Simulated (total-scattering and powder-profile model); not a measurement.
# V₃Sb₂ on a powder diffractometer, simulated

V₃Sb₂ in the trigonal space group R3̄m; a = 5.505 Å and c = 20.327 Å (computed by DFT). The scan is simulated, not measured: kinematic lines for Cu Kα₁ radiation, an instrument's peak width, crystallites of 60 nm and a microstrain of 0.02 %, a background and counting noise; each point is the mean of three steps.

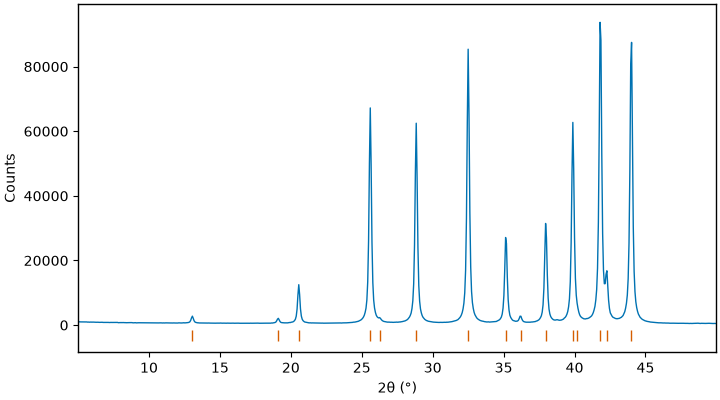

The ticks mark the lines that reach 0.4 % of the strongest; all ten that reach 3 % of the strongest form maxima of their own. The highest peak, at 41.82°, is (024) with d = 2.158 Å.
